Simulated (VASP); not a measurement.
# YPt3: cell size against the level of theory, part 2 of 3

Aim: relax YPt3 at several levels and hold each cell against experiment. LASPH is on for some levels and off for others; the table marks which. The start is a cell from a database of measured crystal structures.

VASP 6.6.1, plane waves and PAW; the level of theory is named at each step.

Still holding for the runs below: This run has no spin polarisation. Its electron count is odd, so without a moment it is a metal by construction. The k-mesh is coarse for a metal.

So far. Step 2 (Relaxation with PBEsol): It ends with forces that vanish by symmetry and a pressure of 0.00 GPa. The volume lies -0.7 % from that of the database's start, which holds the thermal and zero-point expansion of its experiment. The conventional cell has a = 4.060 Å.

## 3. Relaxation with LDA

This step: LDA; plane waves and PAW (Pt, Y_sv) (VASP 6.6.1).

LDA, the lowest rung, knows the local density alone.

INCAR reads:

```
SYSTEM = YPt3
PREC = Accurate
ENCUT = 520
EDIFF = 1E-06
NELM = 100
ISMEAR = -1
SIGMA = 0.05
LREAL = .FALSE.
ALGO = Normal
GGA = CA
NBANDS = 26
LORBIT = 11
LWAVE = .FALSE.
LCHARG = .FALSE.
KPAR = 2
IBRION = 2
NSW = 60
ISIF = 3
EDIFFG = -0.01
```

POSCAR reads:

```
YPt3
1.0
    4.0690000000      0.0000000000      0.0000000000
    0.0000000000      4.0690000000      0.0000000000
    0.0000000000      0.0000000000      4.0690000000
Pt Y
3 1
Direct
    0.5000000000      0.5000000000      0.0000000000
    0.5000000000      0.0000000000      0.5000000000
    0.0000000000      0.5000000000      0.5000000000
    0.0000000000      0.0000000000      0.0000000000
```

KPOINTS reads:

```
Automatic mesh
0
Gamma
6 6 6
0 0 0
```

PAW data sets: Pt and Y_sv (PBE family, release 64).

Started as:

```sh
mpirun -np 2 vasp_std
```

The log of the run:

```text
[banner, memory and clock lines left out]
running    2 mpi-ranks, on    1 nodes
 distrk:  each k-point on    1 cores,    2 groups
 distr:  one band on    1 cores,    1 groups

 POSCAR found type information on POSCAR PtY
 POSCAR found :  2 types and       4 ions
 [... a notice as in an earlier step ...]

 LDA part: xc-table for (Slater(with rela. corr.)+CA(PZ))
 , standard interpolation
 POSCAR, INCAR and KPOINTS ok, starting setup
 FFT: planning ... GRIDC
 FFT: planning ... GRID_SOFT
 FFT: planning ... GRID
 WAVECAR not read
 entering main loop
       N       E                     dE             d eps       ncg     rms          rms(c)
DAV:   1     0.233351695057E+03    0.23335E+03   -0.21417E+04  1040   0.154E+03
DAV:   2    -0.250166099053E+02   -0.25837E+03   -0.25097E+03  1208   0.339E+02
DAV:   3    -0.355827837294E+02   -0.10566E+02   -0.10395E+02  1390   0.563E+01
DAV:   4    -0.358290016640E+02   -0.24622E+00   -0.24573E+00  1300   0.798E+00
DAV:   5    -0.358349386473E+02   -0.59370E-02   -0.59359E-02  1336   0.111E+00    0.545E+01
DAV:   6    -0.339883643422E+02    0.18466E+01   -0.90277E+00  1200   0.168E+01    0.217E+01
DAV:   7    -0.337479824863E+02    0.24038E+00   -0.10636E+00  1116   0.554E+00    0.136E+01
DAV:   8    -0.337079294014E+02    0.40053E-01   -0.31386E-01  1308   0.336E+00    0.253E+00
DAV:   9    -0.337018335495E+02    0.60959E-02   -0.45184E-02  1086   0.122E+00    0.139E+00
DAV:  10    -0.337013988972E+02    0.43465E-03   -0.33921E-03  1220   0.332E-01    0.134E-01
DAV:  11    -0.337014007739E+02   -0.18767E-05   -0.17661E-04  1188   0.914E-02    0.303E-02
DAV:  12    -0.337014009337E+02   -0.15982E-06   -0.10044E-05  1168   0.212E-02    0.479E-03
DAV:  13    -0.337014010465E+02   -0.11281E-06   -0.54425E-07   624   0.404E-03
   1 F= -.33701401E+02 E0= -.33688391E+02  d E =-.337014E+02
 curvature:   0.00 expect dE= 0.000E+00 dE for cont linesearch  0.000E+00
 trial: gam= 0.00000 g(F)=  0.000E+00 g(S)=  0.133E+00 ort = 0.000E+00 (trialstep = 0.100E+01)
 search vector abs. value=  0.133E+00
 bond charge predicted
       N       E                     dE             d eps       ncg     rms          rms(c)
DAV:   1    -0.355630496987E+02   -0.18616E+01   -0.39005E+01  1040   0.452E+01    0.172E+01
DAV:   2    -0.338153310111E+02    0.17477E+01   -0.88677E+00  1136   0.183E+01    0.427E+00
DAV:   3    -0.336326080059E+02    0.18272E+00   -0.43420E-01  1356   0.382E+00    0.151E+00
DAV:   4    -0.336035794538E+02    0.29029E-01   -0.25656E-01  1522   0.233E+00    0.215E+00
DAV:   5    -0.336108386742E+02   -0.72592E-02   -0.14903E-02  1146   0.631E-01    0.112E+00
DAV:   6    -0.336185775089E+02   -0.77388E-02   -0.17330E-02  1552   0.371E-01    0.214E-01
DAV:   7    -0.336189707025E+02   -0.39319E-03   -0.50702E-04  1116   0.118E-01    0.225E-01
DAV:   8    -0.336196440436E+02   -0.67334E-03   -0.98215E-04  1646   0.129E-01    0.309E-02
DAV:   9    -0.336196456698E+02   -0.16262E-05   -0.26339E-05  1122   0.300E-02    0.244E-02
DAV:  10    -0.336196456284E+02    0.41388E-07   -0.55593E-07   648   0.471E-03
   2 F= -.33619646E+02 E0= -.33607917E+02  d E =0.817554E-01
 trial-energy change:    0.081755  1 .order    0.088597   -0.133196    0.310390
 step:   0.3204(harm=  0.3003)  dis= 0.00000  next Energy=   -33.722966 (dE=-0.216E-01)
 bond charge predicted
       N       E                     dE             d eps       ncg     rms          rms(c)
DAV:   1    -0.346190477819E+02   -0.99940E+00   -0.17686E+01  1040   0.307E+01    0.109E+01
DAV:   2    -0.338602065980E+02    0.75884E+00   -0.55131E+00  1242   0.132E+01    0.443E+00
DAV:   3    -0.337350947199E+02    0.12511E+00   -0.38237E-01  1286   0.329E+00    0.188E+00
DAV:   4    -0.337156681654E+02    0.19427E-01   -0.24072E-01  1490   0.204E+00    0.185E+00
DAV:   5    -0.337201073035E+02   -0.44391E-02   -0.15718E-02  1152   0.747E-01    0.810E-01
DAV:   6    -0.337233188497E+02   -0.32115E-02   -0.76127E-03  1714   0.329E-01    0.182E-01
DAV:   7    -0.337233443227E+02   -0.25473E-04   -0.32520E-04  1236   0.911E-02    0.109E-01
DAV:   8    -0.337234607365E+02   -0.11641E-03   -0.18686E-04  1494   0.506E-02    0.399E-02
DAV:   9    -0.337234625374E+02   -0.18009E-05   -0.97576E-06  1110   0.201E-02    0.118E-02
DAV:  10    -0.337234622459E+02    0.29148E-06   -0.12965E-06   866   0.612E-03
   3 F= -.33723462E+02 E0= -.33710922E+02  d E =-.220612E-01
 curvature:  -0.15 expect dE=-0.669E-05 dE for cont linesearch -0.669E-05
 trial: gam=-0.01797 g(F)=  0.646E-64 g(S)=  0.446E-04 ort = 0.244E-02 (trialstep = 0.864E+00)
 search vector abs. value=  0.150E-07
 reached required accuracy - stopping structural energy minimisation
```

Elapsed: 27 s, on 2 MPI ranks of AMD EPYC 9R14 (Zen 4), shared host; peak memory 0.31 GiB; 53 s of CPU time.

From OUTCAR (step 3):

```text
The static configuration has the point symmetry O_h .

 Found     20 irreducible k-points:

   NELECT =      41.0000    total number of electrons

 E-fermi :   8.7343

 k-point     1 :       0.0000    0.0000    0.0000
  band No.  band energies     occupation
    ...
     13       6.0745      2.00000
     14       6.0745      2.00000
     15       7.7869      2.00000
     16       7.7869      2.00000
     17       8.7058      1.27759
     18       9.1970      0.00019
     19       9.1970      0.00019
     20       9.1970      0.00019
     21      11.6988      0.00000
     22      11.6988      0.00000
    ...

 k-point     2 :       0.1667    0.0000    0.0000
  band No.  band energies     occupation
    ...
     15       7.5344      2.00000
     16       7.8008      2.00000
     17       8.2737      1.99980
     18       8.2737      1.99980
     19       8.4182      1.99642
     20       9.1978      0.00019
     21       9.7686      0.00000
     22      11.9907      0.00000
     23      11.9907      0.00000
     24      12.8196      0.00000
    ...

  Total       -0.0351118     -0.0351118     -0.0351118     -0.0000000      0.0000000     -0.0000000
  in kB       -0.8538815     -0.8538815     -0.8538815     -0.0000000      0.0000000     -0.0000000
  external PRESSURE =      -0.8538815 kB  Pullay stress =       0.0000000 kB

  energy-cutoff  :      520.00
  volume of cell :       65.88
      direct lattice vectors                 reciprocal lattice vectors
     4.038829678  0.000000000 -0.000000000     0.247596477 -0.000000000 -0.000000000
     0.000000000  4.038829678 -0.000000000    -0.000000000  0.247596477 -0.000000000
     0.000000000  0.000000000  4.038829678     0.000000000  0.000000000  0.247596477

 POSITION                                       TOTAL-FORCE (eV/Angst)
 -----------------------------------------------------------------------------------
      2.01941      2.01941     -0.00000        -0.000000     -0.000000      0.000000
      2.01941      0.00000      2.01941        -0.000000      0.000000      0.000000
      0.00000      2.01941      2.01941         0.000000      0.000000      0.000000
      0.00000      0.00000      0.00000        -0.000000     -0.000000      0.000000
 -----------------------------------------------------------------------------------
    total drift:                                0.000000      0.000000     -0.000000

  FREE ENERGIE OF THE ION-ELECTRON SYSTEM (eV)
  ---------------------------------------------------
  free  energy   TOTEN  =       -33.7234622459 eV

  energy  without entropy=      -33.6983808339  energy(sigma->0) =      -33.71092154

 total charge
# of ion       s       p       d       f       tot
--------------------------------------------------
    1        0.692   0.529   8.120   0.000   9.340
    2        0.692   0.529   8.120   0.000   9.340
    3        0.692   0.529   8.120   0.000   9.340
    4        2.275   6.570   1.277   0.123  10.244
--------------------------------------------------
tot          4.350   8.156  25.636   0.123  38.265

[... 8 parts as in an earlier step ...]

[... 5 further parts left out ...]
```

The PAW data sets were made with PBE, though LDA sets exist; this is a small mismatch.

The steps of the relaxation:

```csv
step,energy less that of the first step (eV),largest force (eV/Å),pressure (GPa),volume (Å³)
1,0.0000,0.0000,-4.56,67.37
2,0.0818,0.0000,11.41,62.80
3,-0.0221,0.0000,-0.09,65.88
```

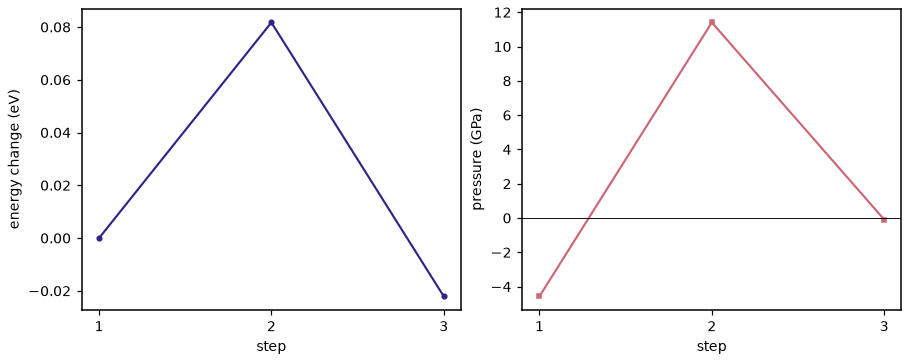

Energy and pressure along the relaxation.

```csv
"conventional cell, symmetrised",before,after,change
a (Å),4.069,4.039,-0.7 %
b (Å),4.069,4.039,-0.7 %
c (Å),4.069,4.039,-0.7 %
volume (Å³/atom),16.84,16.47,-2.2 %
```

Final coordinates:

```xyz
4
Lattice="4.0388 0.0000 0.0000 0.0000 4.0388 0.0000 0.0000 0.0000 4.0388" Properties=species:S:1:pos:R:3 pbc="T T T"
Pt    2.0194    2.0194    0.0000
Pt    2.0194    0.0000    2.0194
Pt    0.0000    2.0194    2.0194
Y     0.0000    0.0000    0.0000
```

This step gave:

| Item | Value |
| --- | --- |
| free energy (TOTEN) | -33.72 eV |
| energy at zero smearing | -33.71 eV |
| Fermi energy | 8.734 eV |
| pressure | -0.08539 GPa |
| SCF cycles over all ionic steps | 33 |

It ends at 16.47 Å³/atom, -2.2 % from the start, with -0.09 GPa left. The conventional cell has a = 4.039 Å.

## 4. Relaxation with PBE

This step: PBE; plane waves and PAW (Pt, Y_sv) (VASP 6.6.1).

PBE, the usual starting point, adds the gradient of the density.

Edit INCAR of step 3 so:

```diff
@@ -9,3 +9,3 @@
 ALGO = Normal
-GGA = CA
+GGA = PE
 NBANDS = 26
```

POSCAR is that of step 3.

KPOINTS is that of step 3.

Started as:

```sh
mpirun -np 2 vasp_std
```

The log of the run:

```text
[banner, memory and clock lines left out]
running    2 mpi-ranks, on    1 nodes
[...]
LDA part: xc-table for (Slater+PW92), standard interpolation
 POSCAR, INCAR and KPOINTS ok, starting setup
[...]
entering main loop
       N       E                     dE             d eps       ncg     rms          rms(c)
DAV:   1     0.238414460368E+03    0.23841E+03   -0.21472E+04  1040   0.154E+03
DAV:   2    -0.194404145310E+02   -0.25785E+03   -0.25039E+03  1208   0.339E+02
DAV:   3    -0.298638756811E+02   -0.10423E+02   -0.10249E+02  1382   0.561E+01
DAV:   4    -0.301209880065E+02   -0.25711E+00   -0.25661E+00  1298   0.814E+00
[...]
DAV:  11    -0.286635916750E+02   -0.28478E-04   -0.18490E-04  1162   0.100E-01    0.129E-01
DAV:  12    -0.286635860276E+02    0.56474E-05   -0.25306E-05  1208   0.309E-02    0.681E-03
DAV:  13    -0.286635860604E+02   -0.32797E-07   -0.18676E-06   952   0.681E-03
   1 F= -.28663586E+02 E0= -.28650363E+02  d E =-.286636E+02
[... from here on, the cycles between the ionic steps are left out ...]
   2 F= -.28559595E+02 E0= -.28543736E+02  d E =0.103991E+00
   3 F= -.28716256E+02 E0= -.28702126E+02  d E =-.526703E-01
   4 F= -.28716276E+02 E0= -.28702163E+02  d E =-.526901E-01
[...]
reached required accuracy - stopping structural energy minimisation
```

It took 35 s on 2 MPI ranks; peak memory 0.35 GiB.

Parts of OUTCAR (step 4):

```text
  Total        0.0039789      0.0039789      0.0039789     -0.0000000      0.0000000     -0.0000000
  in kB        0.0912021      0.0912021      0.0912021     -0.0000000      0.0000000     -0.0000000
  external PRESSURE =       0.0912021 kB  Pullay stress =       0.0000000 kB

 POSITION                                       TOTAL-FORCE (eV/Angst)
 -----------------------------------------------------------------------------------
      2.05964      2.05964      0.00000         0.000000      0.000000      0.000000
      2.05964     -0.00000      2.05964        -0.000000     -0.000000      0.000000
     -0.00000      2.05964      2.05964        -0.000000      0.000000      0.000000
      0.00000      0.00000      0.00000         0.000000      0.000000      0.000000
 -----------------------------------------------------------------------------------
    total drift:                                0.000000      0.000000     -0.000000

  FREE ENERGIE OF THE ION-ELECTRON SYSTEM (eV)
  ---------------------------------------------------
  free  energy   TOTEN  =       -28.7162761689 eV

  energy  without entropy=      -28.6880490558  energy(sigma->0) =      -28.70216261

[... 2 parts as in an earlier step ...]

[... 2 further parts left out ...]
[key lines of the parts left out:]
E-fermi :   8.1837
```

Relaxation path:

```csv
step,energy less that of the first step (eV),largest force (eV/Å),pressure (GPa),volume (Å³)
1,0.0000,0.0000,6.95,67.37
2,0.1040,0.0000,-9.66,74.74
3,-0.0527,0.0000,-0.13,69.95
4,-0.0527,0.0000,0.01,69.90
```

```csv
"conventional cell, symmetrised",before,after,change
a (Å),4.069,4.119,+1.2 %
b (Å),4.069,4.119,+1.2 %
c (Å),4.069,4.119,+1.2 %
volume (Å³/atom),16.84,17.47,+3.8 %
```

The relaxed structure:

```cif
data_structure
_symmetry_space_group_name_H-M 'P 1'
_symmetry_Int_Tables_number 1
_cell_length_a 4.1193
_cell_length_b 4.1193
_cell_length_c 4.1193
_cell_angle_alpha 90.000
_cell_angle_beta 90.000
_cell_angle_gamma 90.000
_cell_volume 69.90
loop_
_atom_site_label
_atom_site_type_symbol
_atom_site_fract_x
_atom_site_fract_y
_atom_site_fract_z
_atom_site_occupancy
Pt1 Pt 0.50000 0.50000 0.00000 1
Pt2 Pt 0.50000 0.00000 0.50000 1
Pt3 Pt 0.00000 0.50000 0.50000 1
Y4 Y 0.00000 0.00000 0.00000 1
```

It ends at 17.47 Å³/atom, +3.8 % from the start, with 0.01 GPa left. The conventional cell has a = 4.119 Å.

## 5. Relaxation with r2SCAN

This step: r2SCAN; plane waves and PAW (Pt, Y_sv) (VASP 6.6.1).

r2SCAN adds the kinetic-energy density, costs more than a GGA and is run with LASPH.

Edit INCAR of step 4 so:

```diff
@@ -9,3 +9,4 @@
 ALGO = Normal
-GGA = PE
+METAGGA = R2SCAN
+LASPH = .TRUE.
 NBANDS = 26
```

POSCAR is that of step 4.

KPOINTS is that of step 4.

Started as:

```sh
mpirun -np 2 vasp_std
```

The log of the run:

```text
[banner, memory and clock lines left out]
running    2 mpi-ranks, on    1 nodes
[...]
[... a notice as in an earlier step ...]

 LDA part: xc-table for (None), standard interpolation
 POSCAR, INCAR and KPOINTS ok, starting setup
[...]
entering main loop
       N       E                     dE             d eps       ncg     rms          rms(c)
DAV:   1     0.836552279877E+02    0.83655E+02   -0.22081E+04  1040   0.159E+03
DAV:   2    -0.181686509879E+03   -0.26534E+03   -0.25768E+03  1208   0.349E+02
DAV:   3    -0.192987754672E+03   -0.11301E+02   -0.11106E+02  1414   0.584E+01
DAV:   4    -0.193312682311E+03   -0.32493E+00   -0.32410E+00  1298   0.900E+00
[...]
DAV:  13    -0.179074390620E+03    0.58926E-05   -0.41885E-05  1168   0.418E-02    0.296E-02
DAV:  14    -0.179074389068E+03    0.15520E-05   -0.48440E-06  1106   0.143E-02    0.298E-03
DAV:  15    -0.179074389038E+03    0.29793E-07   -0.29286E-07   538   0.348E-03
   1 F= -.17907439E+03 E0= -.17906123E+03  d E =-.179074E+03
[...]
DAV:   9    -0.179026284084E+03    0.39416E-05   -0.11397E-05  1104   0.170E-02    0.965E-03
DAV:  10    -0.179026283810E+03    0.27330E-06   -0.56515E-07   550   0.503E-03
   2 F= -.17902628E+03 E0= -.17901181E+03  d E =0.481052E-01
 trial-energy change:    0.048105  1 .order    0.043322   -0.109236    0.195880
 step:   0.3370(harm=  0.3580)  dis= 0.00000  next Energy=  -179.092612 (dE=-0.182E-01)
[...]
N       E                     dE             d eps       ncg     rms          rms(c)
DAV:   1    -0.179751313269E+03   -0.72503E+00   -0.13455E+01  1040   0.266E+01    0.895E+00
DAV:   2    -0.179161617755E+03    0.58970E+00   -0.37605E+00  1204   0.111E+01    0.341E+00
DAV:   3    -0.179105075192E+03    0.56543E-01   -0.18120E-01  1280   0.244E+00    0.980E-01
DAV:   4    -0.179088463430E+03    0.16612E-01   -0.93644E-02  1500   0.151E+00    0.115E+00
[...]
DAV:   8    -0.179092268609E+03   -0.14639E-03   -0.18194E-04  1544   0.598E-02    0.622E-03
DAV:   9    -0.179092269005E+03   -0.39630E-06   -0.10868E-05  1092   0.152E-02    0.166E-02
DAV:  10    -0.179092268386E+03    0.61890E-06   -0.47623E-07   568   0.398E-03
   3 F= -.17909227E+03 E0= -.17907868E+03  d E =-.178793E-01
[...]
reached required accuracy - stopping structural energy minimisation
```

Wall time 2.1 min (2 MPI ranks); peak memory 0.36 GiB.

[end of part 2 of 3]

[Lines on the potential files, build, host, timing and source positions are cut from VASP's logs without a mark.]

[Logs are printed without paths, hosts, clocks, repeated set-up lines and the standing remarks that a program may print on its own settings, such as how far it seeks lower states.]

[Hosts, paths, dates, database ids (printed as entryN), source tags and the programs' standing remarks are cut or masked in the printed files.]

[A measured line is paired with the nearest computed mode of its activity, which favours agreement.]

[In band tables of VASP the shares of atoms and orbitals are scaled to a sum of 1 inside the atoms' spheres.]
